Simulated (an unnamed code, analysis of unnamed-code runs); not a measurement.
# A defect in a sheet: V_Br (site 1) in monolayer MoBr2O2

We look for the structure, spin, formation energy and gap states of neutral V_Br (site 1) in monolayer MoBr2O2. Model: a cell of 60 host atoms with 1 Br taken out.

Main program and level: unnamed code; plane-wave PAW DFT, PBE; supercells relaxed in a periodic cell with vacuum, the primitive cell and the final single points with the Coulomb interaction cut along the normal.

### Step 1. Set-up

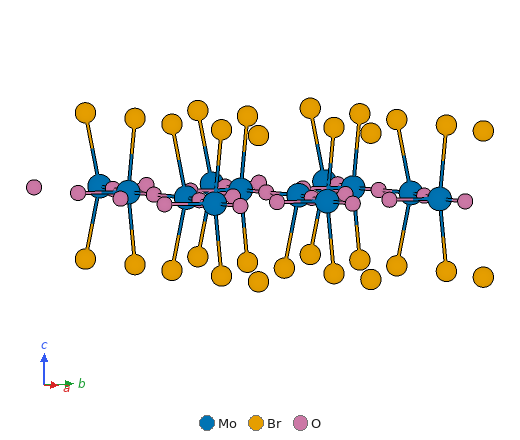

Start, viewed from the side, with the c axis up; molybdenum blue, bromine orange, oxygen pink. Bonds to atoms that aren't drawn are left out. Some periodic images of atoms are drawn too.

The cell holds 59 atoms: 12 Mo, 23 Br and 24 O. Cell: a = 15.530 Å, b = 11.973 Å, c = 37.000 Å, α = 90.0°, β = 90.0°, γ = 90.0°. It derives from MoBr2O2 (MoBr2O2 monolayer (from Cc)), repeated 2×3×1. Vacuum lies along c. Nearest the centre at fractional (0.500, 0.666, 0.565): Mo51 at 2.47 Å, O28 at 3.02 Å, O46 at 3.08 Å, O59 at 3.19 Å, O56 at 3.20 Å, Br25 at 3.89 Å, Br55 at 3.89 Å, Br5 at 3.99 Å.

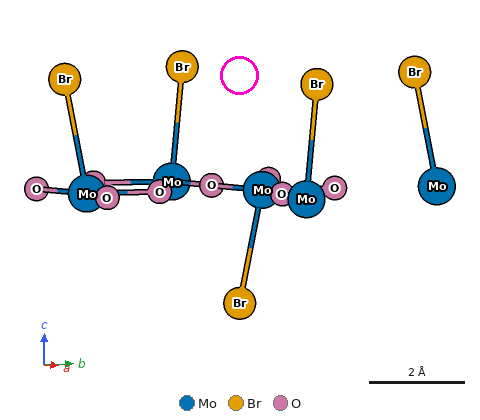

The atoms within 5 Å of the centre. A ring marks the centre wherever it is empty. Bonds to atoms that aren't drawn are left out.

Coordinates:

```xyz
59
Lattice="15.5301 0.0000 0.0000 0.0000 11.9729 0.0000 0.0000 0.0000 37.0000" Properties=species:S:1:pos:R:3
Mo    4.2194    3.8346   18.5000
Mo    0.3369    0.3629   18.5000
Br    0.0027   -0.0089   16.0833
Br    3.8852    0.2154   16.0833
Br    7.7677    3.9821   20.9167
Br    3.8852    0.2154   20.9167
O     0.1869    2.0857   18.5000
O     4.0695    2.1118   18.5000
O     5.9582    0.0632   18.5000
O     2.0757    0.1433   18.5000
Mo    4.2194    7.8256   18.5000
Mo    0.3369    4.3539   18.5000
Br    0.0027    3.9821   16.0833
Br    3.8852    4.2064   16.0833
Br    3.8852    4.2064   20.9167
O     0.1869    6.0767   18.5000
O     4.0695    6.1028   18.5000
O     5.9582    4.0542   18.5000
O     2.0757    4.1343   18.5000
Mo    4.2194   11.8165   18.5000
Mo    0.3369    8.3449   18.5000
Br    0.0027    7.9731   16.0833
Br    3.8852    8.1974   16.0833
Br    7.7677   11.9640   20.9167
Br    3.8852    8.1974   20.9167
O     0.1869   10.0677   18.5000
O     4.0695   10.0937   18.5000
O     5.9582    8.0452   18.5000
O     2.0757    8.1253   18.5000
Mo   11.9845    3.8346   18.5000
Mo    8.1020    0.3629   18.5000
Br    7.7678   -0.0089   16.0833
Br   11.6503    0.2154   16.0833
Br   15.5328    3.9821   20.9167
Br   11.6503    0.2154   20.9167
O     7.9520    2.0857   18.5000
O    11.8345    2.1118   18.5000
O    13.7232    0.0632   18.5000
O     9.8407    0.1433   18.5000
Mo   11.9845    7.8256   18.5000
Mo    8.1020    4.3539   18.5000
Br    7.7678    3.9821   16.0833
Br   11.6503    4.2064   16.0833
Br   15.5328    7.9731   20.9167
Br   11.6503    4.2064   20.9167
O     7.9520    6.0767   18.5000
O    11.8345    6.1028   18.5000
O    13.7232    4.0542   18.5000
O     9.8407    4.1343   18.5000
Mo   11.9845   11.8165   18.5000
Mo    8.1020    8.3449   18.5000
Br    7.7678    7.9731   16.0833
Br   11.6503    8.1974   16.0833
Br   15.5328   11.9640   20.9167
Br   11.6503    8.1974   20.9167
O     7.9520   10.0677   18.5000
O    11.8345   10.0937   18.5000
O    13.7232    8.0452   18.5000
O     9.8407    8.1253   18.5000
```

The cell's shortest repeat is 12.0 Å.

### Step 2. The perfect sheet

One layer is cut from the bulk crystal and relaxed, atoms and in-plane cell, with the Coulomb interaction cut along the normal so that the layer doesn't feel its images.

Input file cell/input.yaml:

```yaml
crystal:
  lattice:
    - [7.703369, 0.0, 0.0]
    - [0.0, 3.928127, 0.0]
    - [0.0, 0.0, 28.811286]
  atoms:
    - { symbol: Mo, position: [0.544186, 0.960654, 0.499961] }
    - { symbol: Mo, position: [0.044186, 0.0910917, 0.499961] }
    - { symbol: Br, position: [0.0, 0.0, 0.4165034] }
    - { symbol: Br, position: [0.5, 0.0517458, 0.4165034] }
    - { symbol: Br, position: [0.9999931, 0.9993694, 0.5834966] }
    - { symbol: Br, position: [0.4999931, 0.0523764, 0.5834966] }
    - { symbol: O, position: [0.023678, 0.5264631, 0.4999965] }
    - { symbol: O, position: [0.523678, 0.5252827, 0.4999965] }
    - { symbol: O, position: [0.767608, 0.0149476, 0.4999903] }
    - { symbol: O, position: [0.267608, 0.0367982, 0.4999903] }
  periodic: [true, true, false]
basis:
  ecutwfc: 420
  xc_grid: 2
hamiltonian:
  xc: pbe
kpoints:
  mp_grid: { grid: [5, 8, 1] }
scf:
  occupations: { method: fermi_dirac, width: 0.02 }
  max_iter: 60
relax:
  f_tol: 0.005
  max_steps: 60
  cell: {}
output:
  forces: true
checkpoint:
  write: "../cell.run"
  compress: false
  write_wavefunctions: false
  write_every: 100000
```

Launch:

```
$ dft run input.yaml --threads 4 --pin off --max-ram 10362MiB --backend cpu --events-out ev --progress --plain --runs-dir out
```

Numbers of over 12 decimals in the logs are rounded to 6 here.

The log of the run:

```text
[... repeated set-up lines and file paths are left out, and long positions are rounded to six places ...]
Warning: crystal.periodic: the lattice vector that does not repeat stood 0.000° off the slab's normal, 28.811 Å along it as the deck builds it. [...]
crystal.periodic: the lattice vector that does not repeat stood 0.000° off the slab's normal, 28.811 Å along it as the deck builds it. [...]
Engine: dft, aarch64-unknown-linux-gnu
Pseudopotentials: kind: paw
Pseudopotential: Mo, paw, valence charge 14, recommended cutoff 420 eV (normal), Mo.paw
Pseudopotential: Br, paw, valence charge 7, recommended cutoff 420 eV (normal), Br.paw
Pseudopotential: O, paw, valence charge 6, recommended cutoff 420 eV (normal), O.paw
Functional definition: PBE
  parameter kappa = 0.804
  parameter beta = 0.066725
  exchange = pbe_x(kappa = kappa, mu = beta*pi^2/3)
  correlation = pbe_c(beta = beta)
Crystal: 10 atoms, lattice volume = 1011.361 Å³
Basis set: ecut = 420 eV, 19867 PW (Γ), exchange–correlation on 108×54×450 points (8 copies of the dense FFT grid, shifted against one another)
Bands: 50, of which v1, the nominal top of the filled ones, is band 40 counted from 1 (39 counted from 0)
Symmetry: 2 space group operations
Space group: Pc (ITA 7), of the structure as read, at distance tolerance 1.0e-4 Å
k-points: 15 of 40 (time reversal used)
Non-local potential: Mo, projectors of the file, l = 0: 3, l = 1: 2, l = 2: 2, l = 3: 1
Non-local potential: Br, projectors of the file, l = 0: 2, l = 1: 2, l = 2: 2
Non-local potential: O, projectors of the file, l = 0: 2, l = 1: 2, l = 2: 1
PAW form: soft (Blöchl's): semilocal exchange-correlation on the pseudo side does not see the compensation charge
PAW one-centre angular grid: Mo, 590 points (default); XC on 64 Gauss nodes
PAW one-centre angular grid: Br, 110 points (default); XC on 64 Gauss nodes
PAW one-centre angular grid: O, 110 points (default); XC on 64 Gauss nodes
Initial density: superposition of atomic densities (neutral atoms: chi_scale 0, normalization atom), corrected by the library's trained network
Initial wavefunctions: pseudopotential atomic-orbital guess
Functional: x = pbe(κ = 0.804, μ = 0.219515), c = pbe(β = 0.066725)
SCF iter   1: F=—  HF=-23317.792427 eV  |F-HF|=—  |Δ(HF+E_count)|=         —  Δρ=2.23e-3  dr2=1.26e-1  ethr=1.77e-3  ⟨swp⟩=12.3  Hψ=4496  notcnv=0  defer=5
preconditioner: auto → Resta (q_TF=auto, 1.788 Å⁻¹)  ε∞=2.0  [insulator: Δε(μ)=1.642 eV  Ē_g=9.552 eV  σ=0.020 eV  W_gap=1.00  n_scr=84 (ndim 8)  ℏωp=9.3 eV  f_vac=0.756  D(μ)=0.00/eV (n_scr^D=0)  ε∞_Penn≈2.0  vacuum switching on, ρ_ref=6.6e-3 e/Å³]
[...]
basis re-selected at this cell: Δ(F+E_penalty+E_count) = -4.449e-4 eV, ΔP = +0.001 N/m vs the last step (what re-selecting the basis moved, of the pressure what is left beyond the Pulay correction that the steps carried, after the strain that the cell walked [...]
SCF converged after 8 iterations
Free energy (F): -23317.825782 eV
Harris-Foulkes:  -23317.825782 eV  (|F-HF|=5.67e-8)
Internal energy: -23317.825782 eV  (E = F + TS)
E sigma→0 (E₀):  -23317.825782 eV
Fermi energy:    -6.228458 eV
--- Per-component energies (eV) ---
  E_band       = -1613.340843
  E_kinetic    = 2096.373736
  E_local      = -130387.294448  (includes V_loc(G=0)·N_el)
  E_nonlocal   = 753.355856
  E_hartree    = 63815.992379
  E_xc         = -1709.964534
  E_vxc        = -1234.993222  (∫ρ·V_xc dr)
  E_paw        = -16018.123338  (= ΣΔE_a)
  E_vpaw       = -472.778077  (= ΣTr[D̂ρ^β])
  E_aug_tail   = 0.009788  (compensation charges beyond the density's cutoff)
  E_ewald      = 58131.824778
  E_smearing   = -0.000000  (= −TS)
  E_closure    = -0.000000  (closes the sum)
  Σ components = -23317.825782   (vs F -23317.825782, Δ=0.00e0)
--- Forces (eV/Å), atoms counted from 1 ---
  atom   1  Mo     0.00068471    -0.00082193     0.00000846
  atom   2  Mo     0.00068471     0.00082193     0.00000846
  atom   3  Br     0.00031814    -0.00029279     0.00110657
  atom   4  Br     0.00031814     0.00029279     0.00110657
  atom   5  Br     0.00033313    -0.00029254    -0.00109711
  atom   6  Br     0.00033313     0.00029254    -0.00109711
  atom   7  O      0.00115055    -0.00027717    -0.00002795
  atom   8  O      0.00115055     0.00027717    -0.00002795
  atom   9  O     -0.00248770    -0.00008774     0.00001022
  atom  10  O     -0.00248770     0.00008774     0.00001022
  max |Σ_I F_I| component: 2.34e-6 eV/Å
--- 2D stress c σ (N/m, compression-positive) ---
       -0.003642       0.000000       0.000000
        0.000000       0.008518      -0.000000
        0.000000      -0.000000      -0.000000
  P = ½ c Tr σ = 0.0024 N/m
--- Relaxed structure (10 steps of the walk, 10 accepted, 2 SCFs on fresh bases) ---
  F+E_penalty+E_count = -23317.82578195 eV   max|allowed force component| = 2.487e-3 eV/Å   (the final SCF, on the basis selected at the relaxed cell)
  cell:  # Å, volume = 1035.7719 Å³
    - [7.765054, 0, 0]
    - [0, 3.990981, 0]
    - [0, 0, 33.422578]
  atoms:
    - { symbol: Mo, position: [0.543388, 0.960811, 0.431006] }
    - { symbol: Mo, position: [0.043388, 0.090935, 0.431006] }
    - { symbol: Br, position: [0.000348, -0.002229, 0.358698] }
    - { symbol: Br, position: [0.500348, 0.053975, 0.358698] }
    - { symbol: Br, position: [1.000347, 0.997770, 0.503315] }
    - { symbol: Br, position: [0.500347, 0.053976, 0.503315] }
    - { symbol: O, position: [0.024075, 0.522606, 0.431006] }
    - { symbol: O, position: [0.524075, 0.529139, 0.431006] }
    - { symbol: O, position: [0.767307, 0.015836, 0.431006] }
    - { symbol: O, position: [0.267307, 0.035909, 0.431006] }
```

Run time: 3.8 min. Hardware: 4 threads of Arm Neoverse V1, shared host; peak memory 1.8 GiB.

The in-plane vectors went from 7.703 and 3.928 Å, as in the bulk, to 7.765 and 3.991 Å; the layer is 4.83 Å thick between its outer atoms.

### Step 3. Does the sheet stay flat and symmetric?

The defect-free supercell is relaxed from atoms displaced by 0.08 Å at random. A buckling or a charge-density wave of the sheet itself would otherwise be counted to the defect.

Input file pristine.relax/input.yaml:

```yaml
crystal:
  lattice:
    - [15.5301086082, 0.0, 0.0]
    - [0.0, 11.9729442466, 0.0]
    - [0.0, 0.0, 17.0]
  atoms:
    - { symbol: Mo, position: [0.2716938307, 0.3202703366, 0.5000000486] }
    - { symbol: Mo, position: [0.0216938307, 0.0303115901, 0.5000000486] }
    - { symbol: Br, position: [0.0001739256, -0.0007430495, 0.3578387136] }
    - { symbol: Br, position: [0.2501739256, 0.0179916428, 0.3578387136] }
[... 50 atom lines left out ...]
    - { symbol: Br, position: [1.0001733641, 0.9992567334, 0.6421612864] }
    - { symbol: Br, position: [0.7501733641, 0.6846585266, 0.6421612864] }
    - { symbol: O, position: [0.5120377106, 0.8408687825, 0.5000003486] }
    - { symbol: O, position: [0.7620377106, 0.8430464775, 0.5000003486] }
    - { symbol: O, position: [0.883653719, 0.6719454952, 0.4999999182] }
    - { symbol: O, position: [0.633653719, 0.6786364315, 0.4999999182] }
basis:
  ecutwfc: 420
  xc_grid: 2
hamiltonian:
  xc: pbe
kpoints:
  mp_grid: { grid: [1, 1, 1] }
scf:
  occupations: { method: fermi_dirac, width: 0.01 }
  max_iter: 60
output:
  forces: true
relax:
  f_tol: 0.015
  max_steps: 100
  random_displacement: { amplitude: 0.08, seed: 5085 }
```

The log of the run:

```text
[...]
Crystal: 60 atoms, lattice volume = 3160.999 Å³
Basis set: ecut = 420 eV, 61863 PW (Γ), exchange–correlation on 216×162×240 points (8 copies of the dense FFT grid, shifted against one another)
Bands: 300, of which v1, the nominal top of the filled ones, is band 240 counted from 1 (239 counted from 0)
Symmetry: 1 space group operations
k-points: 1
[...]
SCF iter   1: F=—  HF=-139904.129877 eV  |F-HF|=—  |Δ(HF+E_count)|=         —  Δρ=3.03e-3  dr2=8.01e-1  ethr=1.77e-3  ⟨swp⟩=8.0  Hψ=1434  notcnv=0  defer=25
[...]
SCF iter   9: F=-139904.009981 eV  HF=-139904.009981 eV  |F-HF|=2.12e-7  |Δ(HF+E_count)|=   2.18e-6  Δρ=1.13e-5  dr2=4.58e-6  ethr=1.17e-9  ⟨swp⟩=3.0  Hψ=1101  notcnv=0
SCF 1 converged in 9 iterations: F = -139904.009981 eV  dr2 = 4.58e-6
[...]
- { symbol: O, position: [0.383581, 0.338462, 0.499669] }
    - { symbol: O, position: [0.133549, 0.346106, 0.500029] }
    - { symbol: Mo, position: [0.271762, 0.987521, 0.499727] }
    - { symbol: Mo, position: [0.021831, 0.697064, 0.500172] }
[...]
- { symbol: Mo, position: [0.771780, 0.320635, 0.500184] }
    - { symbol: Mo, position: [0.521788, 0.030369, 0.499800] }
[...]
- { symbol: Mo, position: [0.771860, 0.654010, 0.500216] }
    - { symbol: Mo, position: [0.521789, 0.363721, 0.499766] }
[...]
- { symbol: Mo, position: [0.771774, 0.987350, 0.500187] }
    - { symbol: Mo, position: [0.521871, 0.697028, 0.499727] }
    - { symbol: Br, position: [0.500946, 0.666746, 0.357235] }
    - { symbol: Br, position: [0.750964, 0.684317, 0.357727] }
    - { symbol: Br, position: [1.000732, 1.000143, 0.642600] }
    - { symbol: Br, position: [0.750379, 0.684265, 0.642641] }
    - { symbol: O, position: [0.510597, 0.840963, 0.499716] }
    - { symbol: O, position: [0.760483, 0.843416, 0.500209] }
    - { symbol: O, position: [0.883607, 0.671910, 0.500369] }
    - { symbol: O, position: [0.633629, 0.679138, 0.499930] }
[key lines of the parts left out:]
SCF converged after 9 iterations
Free energy (F): -139906.859073 eV
Fermi energy:    -1.833471 eV
```

Elapsed: 1.9 min, on 4 threads; peak memory 2.9 GiB; 7.3 min of CPU time.

At the zone centre alone the symmetric supercell lies within 2 meV an atom of the primitive cell's dense mesh.

It ends 0.020 eV below the symmetric cell, so the symmetric sheet is kept as the host.

### Step 4. Band edges against the vacuum level

With the interaction cut along the normal, the potential far from the sheet is the zero of energy, so band edges and defect states of different cells share one scale, as long as a cell has no dipole along the normal.

Input file host/input.yaml:

```yaml
crystal:
  lattice:
    - [7.7650543041, 0.0, 0.0]
    - [0.0, 3.9909814155, 0.0]
    - [0.0, 0.0, 37.0]
  atoms:
    - { symbol: Mo, position: [0.5433876613, 0.9608110097, 0.5000000223] }
    - { symbol: Mo, position: [0.0433876613, 0.0909347703, 0.5000000223] }
    - { symbol: Br, position: [0.0003478512, -0.0022291485, 0.4346826522] }
    - { symbol: Br, position: [0.5003478512, 0.0539749285, 0.4346826522] }
    - { symbol: Br, position: [1.0003467282, 0.9977702002, 0.5653173478] }
    - { symbol: Br, position: [0.5003467282, 0.0539755798, 0.5653173478] }
    - { symbol: O, position: [0.0240754211, 0.5226063476, 0.5000001601] }
    - { symbol: O, position: [0.5240754211, 0.5291394324, 0.5000001601] }
    - { symbol: O, position: [0.7673074381, 0.0158364855, 0.4999999624] }
    - { symbol: O, position: [0.2673074381, 0.0359092945, 0.4999999624] }
  periodic: [true, true, false]
basis:
  ecutwfc: 420
  xc_grid: 2
hamiltonian:
  xc: pbe
kpoints:
  mp_grid: { grid: [2, 3, 1] }
  band_path: { path: [VBM, CBM], npoints: 1 }
scf:
  occupations: { method: fixed }
  max_iter: 60
output:
  forces: true
  eigenvalues: true
  write_potential: true
  volumetric_format: npy
```

The log of the run:

```text
[...]
Warning: the atoms were moved onto the symmetric positions of the space group found under crystal.symmetry.tolerance 1.0e-5 (fractional; [...]
[...]
Crystal: 10 atoms, lattice volume = 1146.637 Å³
Basis set: ecut = 420 eV, 22463 PW (Γ), exchange–correlation on 108×54×500 points (8 copies of the dense FFT grid, shifted against one another)
Bands: 50, of which v1, the nominal top of the filled ones, is band 40 counted from 1 (39 counted from 0)
Symmetry: 4 space group operations
[...]
k-points: 4 of 6
[...]
SCF iter   1: F=—  HF=-23317.816451 eV  |F-HF|=—  |Δ(HF+E_count)|=         —  Δρ=1.98e-3  dr2=1.14e-1  ethr=1.77e-3  ⟨swp⟩=7.0  Hψ=983  notcnv=0  defer=31
[...]
SCF iter   9: F=-23317.805890 eV  HF=-23317.805890 eV  |F-HF|=1.31e-10  |Δ(HF+E_count)|=   2.00e-7  Δρ=2.37e-6  dr2=6.15e-8  ethr=1.25e-10  ⟨swp⟩=31.0  Hψ=2365  notcnv=0
SCF 1 converged in 9 iterations: F = -23317.805890 eV  dr2 = 6.15e-8
[...]
NSCF: frozen V_eff on 16 k-points
[...]
WARN: The output density's exchange-correlation potential varies sharply where the density is thin. Do not read a vacuum level from v_tot or v_xc, or from such a field of the output density. [...]
SCF converged after 9 iterations
Free energy (F): -23317.805890 eV
[...]
Internal energy: -23317.805890 eV  (E = F + TS)
E sigma→0 (E₀):  -23317.805890 eV
Fermi energy:    -6.995154 eV
[...]
--- Forces (eV/Å), atoms counted from 1 ---
  atom   1  Mo     0.14190062     0.03764570     0.00000000
  atom   2  Mo     0.14190062    -0.03764570     0.00000000
  atom   3  Br    -0.00061549     0.01329585    -0.03491103
  atom   4  Br    -0.00061549    -0.01329585    -0.03491103
  atom   5  Br    -0.00061549     0.01329585     0.03491103
  atom   6  Br    -0.00061549    -0.01329585     0.03491103
  atom   7  O     -0.09988845     0.01046288     0.00000000
  atom   8  O     -0.09988845    -0.01046288     0.00000000
  atom   9  O     -0.04073012     0.01040357     0.00000000
  atom  10  O     -0.04073012    -0.01040357     0.00000000
  max |Σ_I F_I| component: 1.02e-4 eV/Å
--- Band table (eV) ---
[...]
[... further k-points left out ...]
```

Wall time 55 s (4 threads); peak memory 1.8 GiB.

The column dr2 measures how far the density is from self-consistency, as an energy; F and HF (Harris–Foulkes) agree once it is small.

The band edges were searched for over the zone, on the density of this mesh. The valence top lies 6.97 eV and the conduction bottom 5.52 eV below the vacuum level: a gap of 1.45 eV.

(Part 1 of 3 ends here.)

[Logs are printed without paths, hosts, clocks, repeated set-up lines and the standing remarks that a program may print on its own settings, such as how far it seeks lower states.]

[Hosts, paths, dates, database ids (printed as entryN), source tags and the programs' standing remarks are cut or masked in the printed files.]

[Maps of the electrostatic potential energy from the unnamed code leave out the sawtooth potential of an applied field or a dipole correction, so their vacuum need not be flat.]
